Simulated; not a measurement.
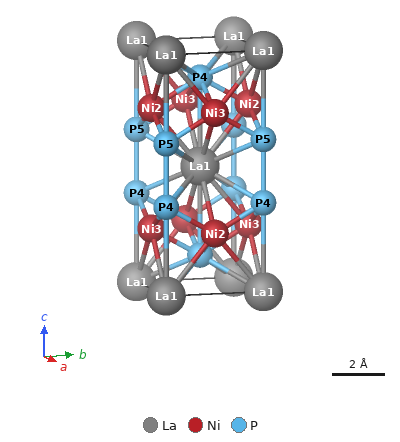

Figure 1. The structure (ball-and-stick view of the cell 2 times as large as that of the calculation, set on its symmetry axes, seen slightly off an axis; atoms are numbered from 1 in the order of the input).

# Run report: LaNi2P2, band-structure calculation

The run: band-structure calculation of LaNi2P2 (5 atoms in the cell). Method and program: DFT LDA, scalar-relativistic, plane waves, PAW, no spin polarisation.

The structure derives from an entry of the Crystallography Open Database. Figures and captions count atoms from 1; the log counts them from 0 in places.

**The input**
```yaml
crystal:
  lattice:
    - [-1.9664764887, 1.9664764887, 4.7181889541]
    - [1.9664764887, -1.9664764887, 4.7181889541]
    - [1.9664764887, 1.9664764887, -4.7181889541]
  atoms:
    - { symbol: La, position: [0.0, 0.0, 0.0] }
    - { symbol: Ni, position: [0.75, 0.25, 0.5] }
    - { symbol: Ni, position: [0.25, 0.75, 0.5] }
    - { symbol: P, position: [0.3684839905, 0.3684839905, 0.0] }
    - { symbol: P, position: [0.6315160095, 0.6315160095, 0.0] }
basis:
  ecutwfc: 420
kpoints:
  mp_grid: { grid: [12, 12, 12] }
  band_path:
    path:
      - [[0.0, 0.0, 0.0], [0.0, 0.0, 0.5], [0.25, 0.25, 0.25], [0.0, 0.5, 0.0], [0.0, 0.0, 0.0], [0.5, 0.5, -0.5], [0.2934277, 0.7065723, -0.2934277]]
      - [[-0.2934277, 0.2934277, 0.2934277], [0.0, 0.0, 0.0]]
      - [[0.0, 0.0, 0.5], [-0.08685541, 0.08685541, 0.5]]
      - [[0.5, 0.5, -0.08685541], [0.5, 0.5, -0.5]]
    npoints: 14
hamiltonian:
  xc: lda
scf:
  occupations: { method: gaussian, width: 0.1 }
  n_extra_bands: 12
output:
  forces: true
  stress: true
  eigenvalues: true
  populations: true
  dos: { projected: true, de: 0.02, nscf_kmesh: { grid: [18, 18, 18] } }
  bader: true
  write_density: true
  write_potential: true
  elf: true
  volumetric_format: npy
```

Command:
```bash
dft run input.yaml --threads 2 --pin off --max-ram 5120MiB --backend cpu --events-out ev --progress --plain --runs-dir out
```

**The program's output**
```
La: projections on atomic orbitals take those of the free atom [Kr 4d10] 4f0 5s2 5p6 5d1 6s2, of charge +0.00 (hamiltonian.pseudopotentials.projection_atoms); the dataset's partial waves leave at most 1.9e-5 of an orbital's norm unspanned inside its sphere
scf.n_extra_bands = 12 over 29 filled bands (N_el = 57.0): the run solves 41 bands
Engine: dft, x86_64-unknown-linux-gnu
Pseudopotentials: kind: paw
Pseudopotential: La, paw, valence charge 11, recommended cutoff 420 eV (normal), La.paw
Pseudopotential: Ni, paw, valence charge 18, recommended cutoff 420 eV (normal), Ni.paw
Pseudopotential: P, paw, valence charge 5, recommended cutoff 420 eV (normal), P.paw
Functional definition: SPW92
  exchange = slater_x
  correlation = pw_c
Crystal: 5 atoms, lattice volume = 72.982 Å³
Basis set: ecut = 420 eV, 1443 PW (Γ)
Bands: 41, of which v1, the nominal top of the filled ones, is band 29 counted from 1 (28 counted from 0)
Symmetry: 16 space group operations
Space group: I4/mmm (ITA 139), of the structure as read, at distance tolerance 4.2e-5 Å
k-points: 163 of 1728
Non-local potential: La, projectors of the file, l = 0: 3, l = 1: 2, l = 2: 2, l = 3: 3
Non-local potential: Ni, projectors of the file, l = 0: 3, l = 1: 2, l = 2: 3, l = 3: 1
Non-local potential: P, projectors of the file, l = 0: 2, l = 1: 2, l = 2: 2
PAW form: soft (Blöchl's): semilocal exchange-correlation on the pseudo side does not see the compensation charge
PAW frozen core: La, regenerated for the run's functional, and the local potential with it (the file was generated under x = pbe(κ = 0.804, μ = 0.2195149727645171), c = pbe(β = 0.06672455060314922))
PAW frozen core: Ni, regenerated for the run's functional, and the local potential with it (the file was generated under x = pbe(κ = 0.804, μ = 0.2195149727645171), c = pbe(β = 0.06672455060314922))
PAW frozen core: P, regenerated for the run's functional, and the local potential with it (the file was generated under x = pbe(κ = 0.804, μ = 0.2195149727645171), c = pbe(β = 0.06672455060314922))
PAW one-centre angular grid: La, 590 points (default); XC on 64 Gauss nodes
PAW one-centre angular grid: Ni, 590 points (default); XC on 64 Gauss nodes
PAW one-centre angular grid: P, 110 points (default); XC on 64 Gauss nodes
Initial density: superposition of atomic densities (neutral atoms: chi_scale 0, normalization atom), corrected by the library's trained network
Initial wavefunctions: pseudopotential atomic-orbital guess
Functional: x = slater, c = lda
SCF iter   1: F=—  HF=-19080.353330 eV  |F-HF|=—  |Δ(HF+E_count)|=         —  Δρ=9.30e-3  dr2=3.03e-2  ethr=1.77e-3  ⟨swp⟩=5.8  Hψ=26831  notcnv=0
preconditioner: auto → Kerker (q_TF=auto, 2.618 Å⁻¹)  [metal: Δε(μ)=0.007 eV  Ē_g=8.723 eV  σ=0.100 eV  W_gap=0.04  n_scr=22 (ndim 8)  ℏωp=27.1 eV  f_vac=0.000  D(μ)=1.62/eV (n_scr^D=10)]
SCF iter   2: F=—  HF=-19080.344470 eV  |F-HF|=—  |Δ(HF+E_count)|=   8.86e-3  Δρ=3.47e-3  dr2=9.71e-3  ethr=5.32e-5  ⟨swp⟩=2.0  Hψ=13898  notcnv=0  defer=373
SCF iter   3: F=—  HF=-19080.342303 eV  |F-HF|=—  |Δ(HF+E_count)|=   2.17e-3  Δρ=1.25e-3  dr2=1.97e-3  ethr=1.70e-5  ⟨swp⟩=2.6  Hψ=9350  notcnv=0  defer=373
SCF iter   4: F=—  HF=-19080.341794 eV  |F-HF|=—  |Δ(HF+E_count)|=   5.09e-4  Δρ=2.04e-4  dr2=3.76e-5  ethr=3.45e-6  ⟨swp⟩=2.0  Hψ=8721  notcnv=0  defer=373
SCF iter   5: F=—  HF=-19080.341784 eV  |F-HF|=—  |Δ(HF+E_count)|=   9.59e-6  Δρ=4.24e-5  dr2=1.95e-6  ethr=6.60e-8  ⟨swp⟩=2.1  Hψ=10146  notcnv=0  defer=408
SCF iter   6: F=—  HF=-19080.341783 eV  |F-HF|=—  |Δ(HF+E_count)|=   5.58e-7  Δρ=1.26e-5  dr2=1.09e-7  ethr=3.42e-9  ⟨swp⟩=2.0  Hψ=9245  notcnv=0  defer=413
SCF iter   7: F=-19080.341783 eV  HF=-19080.341783 eV  |F-HF|=2.50e-9  |Δ(HF+E_count)|=   2.96e-8  Δρ=3.07e-6  dr2=5.68e-9  ethr=1.75e-10  ⟨swp⟩=13.9  Hψ=44284  notcnv=0
SCF 1 converged in 7 iterations: F = -19080.341783 eV  dr2 = 5.68e-9
  greatest PAW one-centre occupation: 1.002 electrons in one spin orbital (limit 2), on the Ni atom at site 2 (counted from 0), in its partial waves of l = 1
```

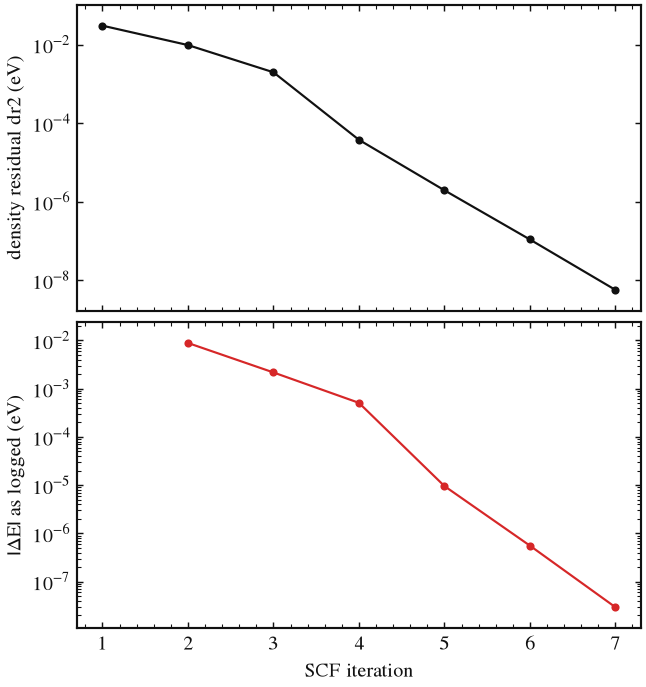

Figure 2. Convergence of the self-consistent field: density residual dr2 and size of the energy change against the SCF iteration. The residual falls at every step.

```
NSCF: frozen V_eff on 130 k-points
NSCF: frozen V_eff on 480 k-points
SCF converged after 7 iterations
Free energy (F): -19080.341783 eV
Harris-Foulkes:  -19080.341783 eV  (|F-HF|=2.50e-9)
Internal energy: -19080.333646 eV  (E = F + TS)
E sigma→0 (E₀):  -19080.337714 eV
Entropy (-TS):   -0.008138 eV (-1.628 meV/atom)
Fermi energy:    15.534225 eV
--- Per-component energies (eV) ---
  E_band       = -577.703952
  E_kinetic    = 917.960152
  E_local      = -9832.562184  (includes V_loc(G=0)·N_el)
  E_nonlocal   = 1451.175078
  E_hartree    = 4264.800027
  E_xc         = -437.828457
  E_vxc        = -498.591211  (∫ρ·V_xc dr)
  E_paw        = -9456.171788  (= ΣΔE_a)
  E_vpaw       = -1145.283420  (= ΣTr[D̂ρ^β])
  E_aug_tail   = 0.000881  (compensation charges beyond the density's cutoff)
  E_ewald      = -5989.133015
  E_core_change = 1.425660  (= ΣΔE_core)
  E_smearing   = -0.008138  (= −TS)
  E_closure    = 0.000000  (closes the sum)
  Σ components = -19080.341783   (vs F -19080.341783, Δ=0.00e0)
--- Forces (eV/Å), atoms counted from 1 ---
  atom   1  La     0.00000000     0.00000000    -0.00000000
  atom   2  Ni    -0.00000000     0.00000000     0.00000000
  atom   3  Ni    -0.00000000     0.00000000     0.00000000
  atom   4  P      0.00000000     0.00000000    -0.00001304
  atom   5  P     -0.00000000     0.00000000     0.00001304
  max |Σ_I F_I| component: 8.33e-17 eV/Å
--- Stress (GPa, compression-positive) ---
        0.001136       0.000000       0.000000
        0.000000       0.001136       0.000000
        0.000000       0.000000       0.000731
  P = ⅓ Tr σ = 0.0010 GPa (0.010 kbar)
--- Band table (eV; the first three rows and the last of 163) ---
  k-point 0: bands = ["-87.0956", "-87.0906", "-48.0011", "-47.9946", "-47.9331", "-47.9331", "-47.8999", "-47.8999", "-16.4215", "-0.4671", "-0.1007", "-0.1007", "2.1994", "5.6403", "8.2889", "11.3016", "11.3016", "11.6003", "11.6003", "12.1205", "12.6293", "13.3122", "13.5358", "13.7207", "13.7207", "13.7999", "14.3466", "14.5810", "15.8079", "15.8079", "17.2859", "18.2427", "18.4285", "18.5168", "18.5168", "18.8003", "18.9679", "18.9679", "19.3301", "19.8181", "20.0155"]
  k-point 1: bands = ["-87.0954", "-87.0907", "-48.0008", "-47.9948", "-47.9334", "-47.9307", "-47.9024", "-47.8997", "-16.4145", "-0.4501", "-0.2473", "-0.1420", "2.4435", "5.5783", "8.4170", "11.0000", "11.2905", "11.3339", "11.6588", "12.2119", "12.7453", "13.2960", "13.5065", "13.6815", "13.6971", "13.7153", "14.3596", "14.6518", "15.4237", "16.0988", "17.5348", "18.2337", "18.4400", "18.4946", "18.4953", "18.5933", "18.9866", "19.0120", "19.3265", "20.0855", "20.2140"]
  k-point 2: bands = ["-87.0949", "-87.0912", "-48.0002", "-47.9954", "-47.9340", "-47.9241", "-47.9091", "-47.8991", "-16.3953", "-0.5175", "-0.4067", "-0.2524", "2.9615", "5.4430", "8.6701", "10.4605", "10.6053", "11.4302", "11.7889", "12.3624", "12.9648", "13.2748", "13.3937", "13.5413", "13.5791", "13.6615", "14.4121", "14.7420", "14.9796", "16.8042", "18.0046", "18.1230", "18.3856", "18.3902", "18.4259", "18.5000", "18.6274", "19.1910", "19.4164", "20.0240", "20.2471"]
  k-point 162: bands = ["-87.0956", "-87.0906", "-48.0011", "-47.9946", "-47.9331", "-47.9331", "-47.8999", "-47.8999", "-16.4153", "-0.8910", "-0.1038", "-0.1038", "3.3673", "4.3586", "9.8455", "11.0830", "11.0830", "11.5671", "11.5671", "12.0126", "12.1624", "12.3222", "13.8551", "14.2197", "14.2197", "14.5810", "14.9078", "15.6052", "16.4681", "17.4783", "17.4783", "17.5137", "17.7451", "17.7451", "18.1647", "18.3269", "18.5277", "18.7596", "18.7596", "18.8484", "19.6855"]
--- Löwdin populations: 5 sites ---
  site symbol       q [e]
     0     La     11.2727
     1     Ni     17.4920
     2     Ni     17.4920
     3      P      5.0903
     4      P      5.0903
  spilling = 0.009869 (of n_electrons = 57.000000)
--- Bader charges: 5 sites ---
  site symbol  charge [e]  shift [e]
     0     La      1.3824     0.0000
     1     Ni     -0.0945     0.0043
     2     Ni     -0.0944     0.0043
     3      P     -0.5969     0.0043
     4      P     -0.5967     0.0043
  estimated error of the sums over rays = 7.9e-4 e
```

**File bader_charges.tsv**
```
# site	symbol	x_ang	y_ang	z_ang	partial_charge_e	electrons	volume_ang3	relative_density_drop	shared_charge_e	partial_wave_shift_e
# quadrature_error_electrons = 7.9e-4
0	La	0.0000	0.0000	0.0000	1.38244	55.61756	18.87	-	1.38244	0.00000
1	Ni	0.0000	1.9665	2.3591	-0.09447	28.09447	11.51	-	-0.09447	0.00433
2	Ni	1.9665	0.0000	2.3591	-0.09442	28.09442	11.51	-	-0.09442	0.00433
3	P	0.0000	0.0000	3.4772	-0.59686	15.59686	15.55	-	-0.59686	0.00433
4	P	0.0000	0.0000	5.9592	-0.59669	15.59669	15.55	-	-0.59669	0.00433
```

**File populations.tsv**
```
# site	symbol	l	j	q
# orbitals = lowdin
# n_electrons = 57.000000
# spilling = 0.009869
# projection_atom_La: [Kr 4d10] 4f0 5s2 5p6 5d1 6s2
0	La	0_5S	-	1.939652
0	La	0_6S	-	0.491139
0	La	1_5P	-	5.961888
0	La	2_5D	-	2.595883
0	La	3_4F	-	0.284181
1	Ni	0_3S	-	1.989763
1	Ni	0_4S	-	0.552170
1	Ni	1_3P	-	5.994822
1	Ni	2_3D	-	8.955258
2	Ni	0_3S	-	1.989763
2	Ni	0_4S	-	0.552170
2	Ni	1_3P	-	5.994822
2	Ni	2_3D	-	8.955258
3	P	0_3S	-	1.453764
3	P	1_3P	-	3.636580
4	P	0_3S	-	1.453764
4	P	1_3P	-	3.636580
```

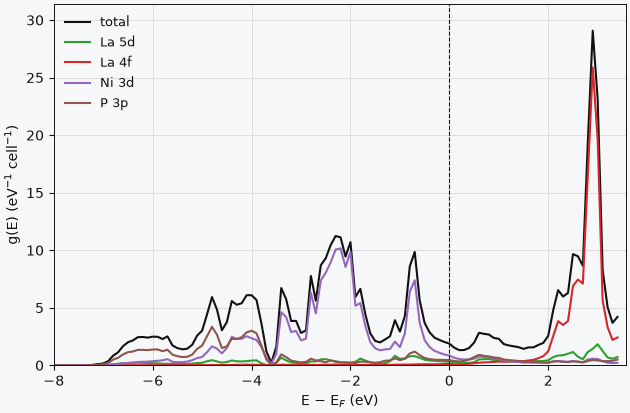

Figure 3. Density of states (projected on Löwdin-orthogonalised atomic shells), with energies from the Fermi level. There are states at the Fermi level: a metal at this level of theory.

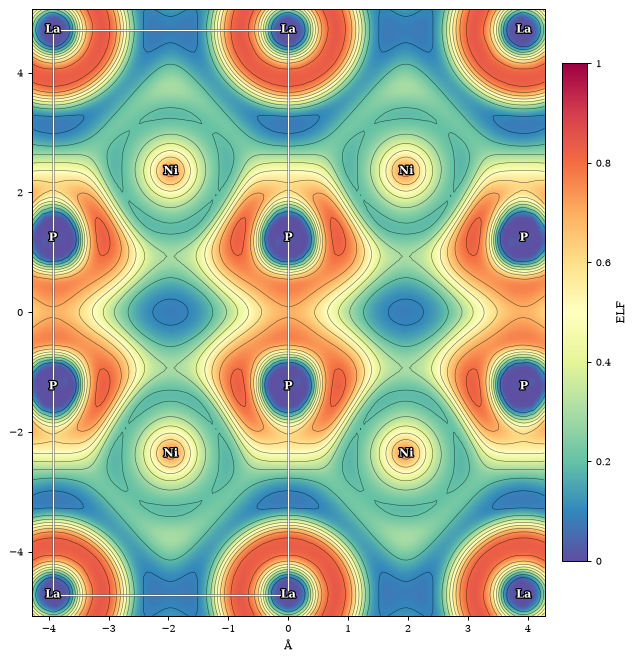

Figure 4. ELF on the (100) plane of the conventional cell. Ni–P (2.26 Å): the ELF is about 0.45 at the midpoint. P–P (2.48 Å): the ELF peaks at about 0.75 between the atoms, as expected for localised, shared-pair bonding. La–Ni (3.07 Å): the ELF is about 0.15 at the midpoint (no shared electron pair). La–P (3.48 Å): the ELF is about 0.10 at the midpoint (no shared pair; the contact is polar). The strong features right at La and Ni lie inside the PAW spheres (semicore, d or f shells) and say nothing about bonding. Core electrons are frozen (PAW), so the fields are smoothed inside the atomic spheres.

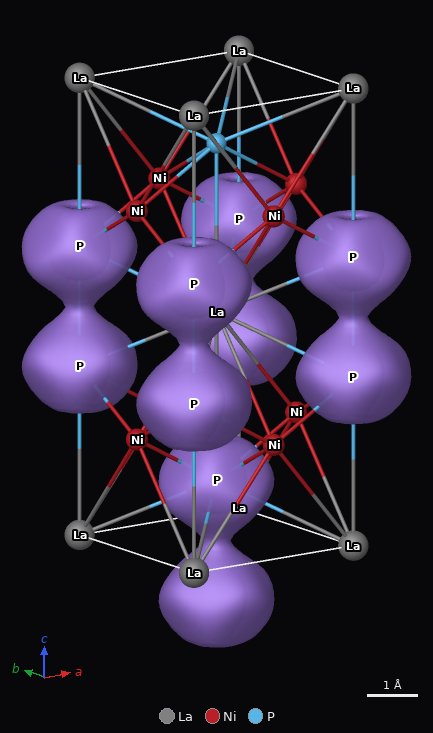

Figure 5. Isosurface of the ELF at 0.65 (purple), seen at an oblique angle. Core shells and regions of very low density are left out. Sticks mark near contacts. The outline is the cell set on symmetry axes. Values along the shortest contacts: Ni–P (2.26 Å): the ELF is about 0.45 at the midpoint. P–P (2.48 Å): the ELF peaks at about 0.75 between the atoms, which marks a shared electron pair.

**Results in brief**

| quantity | value |
| --- | --- |
| outcome | converged |
| space group (tolerance 0.01 Å) | I4/mmm (139) |
| electrons treated | 57 |
| free energy | −19080.3418 eV |
| Fermi energy | 15.534 eV |
| gap on the k-point mesh | none (metallic) |
| pressure | 0.00 GPa |
| largest force (length of the vector) | under 0.001 eV/Å |
| hardware | 2 threads of Intel Xeon @ 2.50GHz (Skylake/Cascade Lake), 189 GiB of memory available, shared host |
| wall time | 2.4 min (CPU time 4.8 min) |
| peak memory | 1 GiB |

The run has no spin polarisation, so a magnetic state may lie lower.
